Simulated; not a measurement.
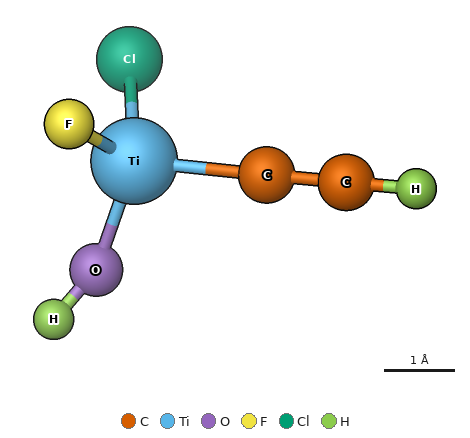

**Figure 1.** The input geometry (ball-and-stick view, seen at a tilt). Sticks mark near contacts. Bond lengths as drawn: Cl–Ti 2.19 Å, C–C 1.21 Å, C–H 1.07 Å, C–Ti 2.01 Å, F–Ti 1.74 Å, H–O 0.96 Å and O–Ti 1.75 Å.

**Molecular dynamics of C2H2ClFOTi (part 1 of 2)**

The run: molecular dynamics of C2H2ClFOTi. Method and program: RKS BLYP-d4/6-31G*.

The geometry comes from this level: PBE0-D4/def2-TZVP.

## Input
```yaml
crystal:
  periodic: [false, false, false]
  atoms:
    - {symbol: C, position_ang: [-0.067558, 1.383089, -1.956800]}
    - {symbol: C, position_ang: [0.026693, 0.777259, -0.909027]}
    - {symbol: Ti, position_ang: [0.211534, -0.215428, 0.833512]}
    - {symbol: O, position_ang: [-0.623935, -1.746878, 0.656780]}
    - {symbol: F, position_ang: [1.907879, -0.473211, 1.137545]}
    - {symbol: Cl, position_ang: [-0.691926, 0.997750, 2.415395]}
    - {symbol: H, position_ang: [-0.150197, 1.919017, -2.875848]}
    - {symbol: H, position_ang: [-0.520390, -2.698799, 0.642644]}
basis:
  gaussian: {orbitals: "6-31G*"}
hamiltonian: {xc: {name: BLYP}, dispersion: d4}
md: {timestep: 0.5 fs, n_steps: 20, ensemble: nvt_nose_hoover, temperature: 700, initial_velocities: maxwell_boltzmann, seed: 85}
```

Hardware: 4 threads of Arm Neoverse V2, 23 GiB of memory available, shared host.

Run as:
```bash
dft run in.yaml --threads 4 --pin off --events-out ev --progress --plain --max-ram 10444MiB
```

## Log
```
Functional definition: BLYP
  name "BLYP"
  cite "Becke, Phys. Rev. A 38, 3098 (1988) doi:10.1103/PhysRevA.38.3098"
  cite "Lee, Yang & Parr, Phys. Rev. B 37, 785 (1988) doi:10.1103/PhysRevB.37.785"
  parameter beta = 0.0042
  parameter a = 0.04918
  parameter b = 0.132
  parameter c = 0.2533
  parameter d = 0.349
  exchange = b88_x(beta = beta)
  correlation = lyp_c(a = a, b = b, c = c, d = d)
1306 factors; their error is unknown
mean field evaluation 1: about -42493.5739 eV, gradient 8.8e1 eV
mean field evaluation 2: about -41935.0531 eV, gradient 4.9e2 eV
mean field evaluation 4: about -42447.7545 eV, gradient 1.7e2 eV
mean field evaluation 8: about -42509.4779 eV, gradient 1.0e-2 eV
mean field -42509.42211834 eV, -1562.1924489278 hartree, gradient 2.0e-5 eV, S^2 0.000000; 0 other end points of the search recorded, 0 dependent functions left out
the calculation of the forces begins
reference -42509.42253968 eV, -1562.1924644117 hartree; 35, 35 occupied and 84, 84 virtual orbitals, 1306 factors
md step     0: t =     0.00 fs  T =   700.0 K  F+E_penalty+E_count = -42509.86243222 eV  E_kin = 0.542892 eV  conserved = -42509.31954022 eV  (56 SCF iters)
these checks for a lower state are left out or cut short: starts, cluster_reference, orbital_swaps, neighbouring_geometries, increment
1306 factors; their error is unknown
mean field evaluation 16: about -42509.3991 eV, gradient 1.4e-1 eV
mean field -42509.39909574 eV, -1562.1916028630 hartree, gradient 1.6e-5 eV, S^2 0.000000; 0 other end points of the search recorded, 0 dependent functions left out
[... from here on the field's lines of each further geometry are left out, up to the last ...]
md step     1: t =     0.50 fs  T =   670.5 K  F+E_penalty+E_count = -42509.83934863 eV  E_kin = 0.520048 eV  conserved = -42509.31930084 eV  (34 SCF iters, 3 dispersion substeps)
md step     2: t =     1.00 fs  T =   636.6 K  F+E_penalty+E_count = -42509.81280798 eV  E_kin = 0.493757 eV  conserved = -42509.31905257 eV  (35 SCF iters, 3 dispersion substeps)
md step     3: t =     1.50 fs  T =   603.4 K  F+E_penalty+E_count = -42509.78675580 eV  E_kin = 0.467939 eV  conserved = -42509.31882098 eV  (35 SCF iters, 3 dispersion substeps)
md step     4: t =     2.00 fs  T =   575.4 K  F+E_penalty+E_count = -42509.76485800 eV  E_kin = 0.446236 eV  conserved = -42509.31863247 eV  (34 SCF iters, 3 dispersion substeps)
md step     5: t =     2.50 fs  T =   556.5 K  F+E_penalty+E_count = -42509.75008885 eV  E_kin = 0.431592 eV  conserved = -42509.31851818 eV  (34 SCF iters, 3 dispersion substeps)
md step     6: t =     3.00 fs  T =   549.0 K  F+E_penalty+E_count = -42509.74426521 eV  E_kin = 0.425797 eV  conserved = -42509.31850345 eV  (35 SCF iters, 3 dispersion substeps)
md step     7: t =     3.50 fs  T =   553.3 K  F+E_penalty+E_count = -42509.74766957 eV  E_kin = 0.429129 eV  conserved = -42509.31859397 eV  (35 SCF iters, 3 dispersion substeps)
md step     8: t =     4.00 fs  T =   567.7 K  F+E_penalty+E_count = -42509.75895276 eV  E_kin = 0.440257 eV  conserved = -42509.31877267 eV  (35 SCF iters, 3 dispersion substeps)
md step     9: t =     4.50 fs  T =   588.6 K  F+E_penalty+E_count = -42509.77537011 eV  E_kin = 0.456468 eV  conserved = -42509.31900735 eV  (34 SCF iters, 3 dispersion substeps)
md step    10: t =     5.00 fs  T =   611.3 K  F+E_penalty+E_count = -42509.79325661 eV  E_kin = 0.474135 eV  conserved = -42509.31926010 eV  (34 SCF iters, 3 dispersion substeps)
md step    11: t =     5.50 fs  T =   630.9 K  F+E_penalty+E_count = -42509.80860859 eV  E_kin = 0.489293 eV  conserved = -42509.31949162 eV  (35 SCF iters, 3 dispersion substeps)
md step    12: t =     6.00 fs  T =   642.4 K  F+E_penalty+E_count = -42509.81769372 eV  E_kin = 0.498243 eV  conserved = -42509.31966692 eV  (35 SCF iters, 3 dispersion substeps)
md step    13: t =     6.50 fs  T =   642.3 K  F+E_penalty+E_count = -42509.81764187 eV  E_kin = 0.498150 eV  conserved = -42509.31975130 eV  (35 SCF iters, 3 dispersion substeps)
md step    14: t =     7.00 fs  T =   628.7 K  F+E_penalty+E_count = -42509.80700211 eV  E_kin = 0.487587 eV  conserved = -42509.31971946 eV  (36 SCF iters, 3 dispersion substeps)
md step    15: t =     7.50 fs  T =   602.1 K  F+E_penalty+E_count = -42509.78615310 eV  E_kin = 0.466937 eV  conserved = -42509.31956634 eV  (37 SCF iters, 3 dispersion substeps)
md step    16: t =     8.00 fs  T =   565.3 K  F+E_penalty+E_count = -42509.75738149 eV  E_kin = 0.438460 eV  conserved = -42509.31931946 eV  (37 SCF iters, 3 dispersion substeps)
md step    17: t =     8.50 fs  T =   523.3 K  F+E_penalty+E_count = -42509.72443770 eV  E_kin = 0.405840 eV  conserved = -42509.31904278 eV  (37 SCF iters, 3 dispersion substeps)
md step    18: t =     9.00 fs  T =   481.3 K  F+E_penalty+E_count = -42509.69156020 eV  E_kin = 0.373243 eV  conserved = -42509.31881146 eV  (37 SCF iters, 3 dispersion substeps)
md step    19: t =     9.50 fs  T =   443.8 K  F+E_penalty+E_count = -42509.66233012 eV  E_kin = 0.344201 eV  conserved = -42509.31867427 eV  (37 SCF iters, 3 dispersion substeps)
the calculation of the forces begins
reference -42509.20019147 eV, -1562.1842932656 hartree; 35, 35 occupied and 84, 84 virtual orbitals, 1306 factors
1306 factors; their error is unknown
mean field evaluation 160: about -42507.0921 eV, gradient 2.7e1 eV
mean field -42509.19976906 eV, -1562.1842777424 hartree, gradient 1.5e-5 eV, S^2 0.000000; 1 other end points of the search recorded, 0 dependent functions left out
the calculation of the forces begins
reference -42509.20019147 eV, -1562.1842932656 hartree; 35, 35 occupied and 84, 84 virtual orbitals, 1306 factors
md step    20: t =    10.00 fs  T =   413.8 K  F+E_penalty+E_count = -42509.63892701 eV  E_kin = 0.320897 eV  conserved = -42509.31862778 eV  (25 SCF iters, 3 dispersion substeps)
```

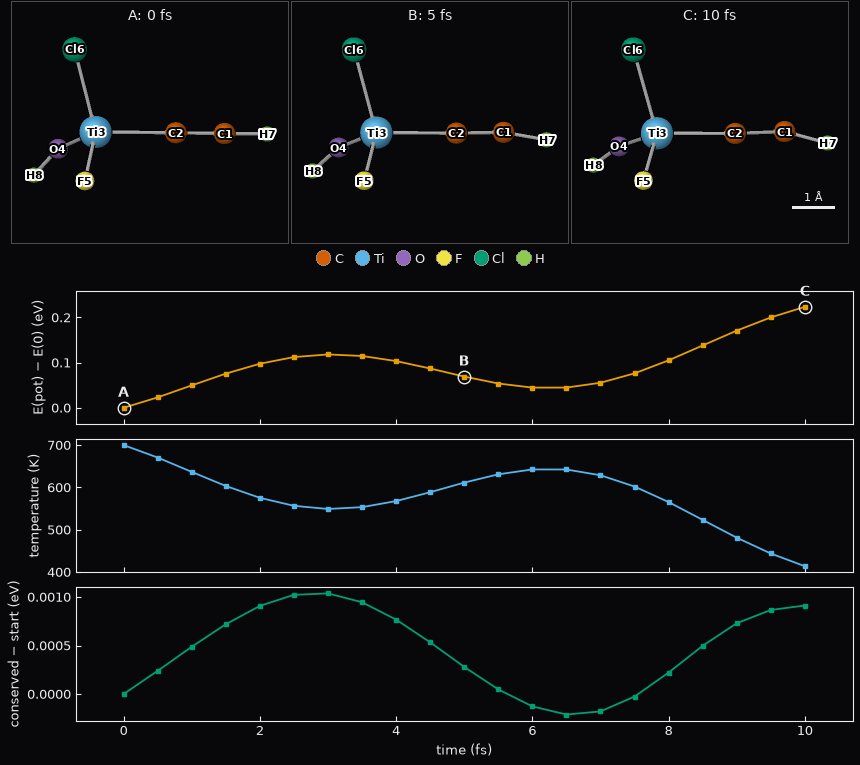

**Figure 2.** Frames of the molecular dynamics (ball-and-stick, seen at a tilt) above the curves, on which the letters mark them. The trajectory kept here has 21 frames over 10 fs. The temperature starts at 700 K, ranges from 414 to 700 K and averages 562 K over the second half. The potential energy ends 0.224 eV above its first value. The conserved quantity stays within 0.0012 eV. After an unweighted best fit of the last frame on the first, the root-mean-square displacement is 0.12 Å.

```
Total energy: -42509.63934941 eV, -1562.2004320225 hartree
Atom 0 at    -0.181647     1.352337    -1.997610 Å, force     1.533346    -1.671068     2.925331 eV/Å
Atom 1 at     0.090300     0.790134    -0.869391 Å, force    -1.160016     2.223663    -4.237082 eV/Å
Atom 2 at     0.243294    -0.207194     0.802017 Å, force     0.074743    -1.023902     1.285370 eV/Å
Atom 3 at    -0.692890    -1.713033     0.646442 Å, force     0.313960     1.014137    -0.162497 eV/Å
Atom 4 at     1.944523    -0.460637     1.205082 Å, force    -0.273063     0.003961    -0.199486 eV/Å
Atom 5 at    -0.700744     0.973923     2.429621 Å, force    -0.031578     0.169777     0.058540 eV/Å
Atom 6 at    -0.022211     1.766310    -2.990620 Å, force    -0.420795     0.010838     0.283276 eV/Å
Atom 7 at    -0.841100    -2.660317     0.657849 Å, force    -0.036597    -0.727404     0.046548 eV/Å
Dipole moment:    -0.048984    -0.449135    -0.498728 e Å
```

## Trajectory as extended XYZ (Å, eV, eV/Å), 21 frames, from step=0 to step=20
```
8
Properties=species:S:1:pos:R:3:forces:R:3 step=0 time_fs=0.0 energy=-42509.86243 temperature=700.0
C    -0.0676    1.3831   -1.9568   -0.1299   0.8823  -1.5615
C     0.0267    0.7773   -0.9090    0.1496  -0.9686   1.7085
Ti    0.2115   -0.2154    0.8335    0.2659   0.1198  -0.3492
O    -0.6239   -1.7469    0.6568   -0.4405   0.3798  -0.0598
F     1.9079   -0.4732    1.1375    0.3226  -0.0345   0.0511
Cl   -0.6919    0.9978    2.4154   -0.2698   0.3709   0.4769
H    -0.1502    1.9190   -2.8758   -0.0266   0.1557  -0.2571
H    -0.5204   -2.6988    0.6426    0.1288  -0.9054  -0.0089
8
Properties=species:S:1:pos:R:3:forces:R:3 step=1 time_fs=0.5 energy=-42509.83935 temperature=670.5
C    -0.0733    1.3791   -1.9541   -0.1402   1.1247  -2.0170
C     0.0295    0.7807   -0.9122    0.2139  -1.3999   2.4737
Ti    0.2130   -0.2149    0.8319    0.2605   0.1100  -0.3422
O    -0.6271   -1.7447    0.6564   -0.4036   0.4055  -0.0659
F     1.9096   -0.4726    1.1410    0.2855  -0.0316   0.0388
Cl   -0.6922    0.9964    2.4159   -0.2576   0.3594   0.4551
H    -0.1385    1.9041   -2.8714   -0.0754   0.3233  -0.5365
H    -0.5382   -2.6983    0.6430    0.1169  -0.8914  -0.0059
8
Properties=species:S:1:pos:R:3:forces:R:3 step=2 time_fs=1.0 energy=-42509.81281 temperature=636.6
C    -0.0791    1.3754   -1.9519   -0.1637   1.3464  -2.4378
C     0.0324    0.7839   -0.9149    0.2802  -1.7816   3.1625
Ti    0.2145   -0.2145    0.8303    0.2565   0.0954  -0.3268
O    -0.6303   -1.7426    0.6560   -0.3586   0.3006  -0.0742
F     1.9114   -0.4719    1.1444    0.2487  -0.0289   0.0264
Cl   -0.6926    0.9950    2.4164   -0.2455   0.3482   0.4334
H    -0.1269    1.8900   -2.8683   -0.1143   0.4666  -0.7826
H    -0.5556   -2.7000    0.6433    0.0966  -0.7466  -0.0010
8
Properties=species:S:1:pos:R:3:forces:R:3 step=3 time_fs=1.5 energy=-42509.78676 temperature=603.4
C    -0.0850    1.3720   -1.9501   -0.1948   1.5422  -2.8156
C     0.0353    0.7867   -0.9169    0.3431  -2.0925   3.7362
Ti    0.2160   -0.2140    0.8287    0.2539   0.0752  -0.3016
O    -0.6336   -1.7403    0.6557   -0.3129   0.0907  -0.0839
F     1.9132   -0.4713    1.1478    0.2124  -0.0262   0.0139
Cl   -0.6929    0.9937    2.4170   -0.2335   0.3372   0.4120
H    -0.1157    1.8770   -2.8670   -0.1433   0.5705  -0.9662
H    -0.5729   -2.7034    0.6436    0.0751  -0.4970   0.0052
8
Properties=species:S:1:pos:R:3:forces:R:3 step=4 time_fs=2.0 energy=-42509.76486 temperature=575.4
C    -0.0909    1.3688   -1.9489   -0.2254   1.7047  -3.1389
C     0.0383    0.7891   -0.9182    0.3963  -2.3135   4.1583
Ti    0.2175   -0.2135    0.8271    0.2521   0.0486  -0.2654
O    -0.6369   -1.7381    0.6553   -0.2722  -0.1825  -0.0942
F     1.9150   -0.4706    1.1513    0.1768  -0.0237   0.0014
Cl   -0.6933    0.9924    2.4176   -0.2216   0.3266   0.3909
H    -0.1048    1.8653   -2.8681   -0.1646   0.6241  -1.0638
H    -0.5900   -2.7081    0.6439    0.0586  -0.1843   0.0117
```

Cost: the run behind this (8 atoms in its input) took 36 s of wall time on 4 threads of Arm Neoverse V2. The machine was shared, and the program was a development build.
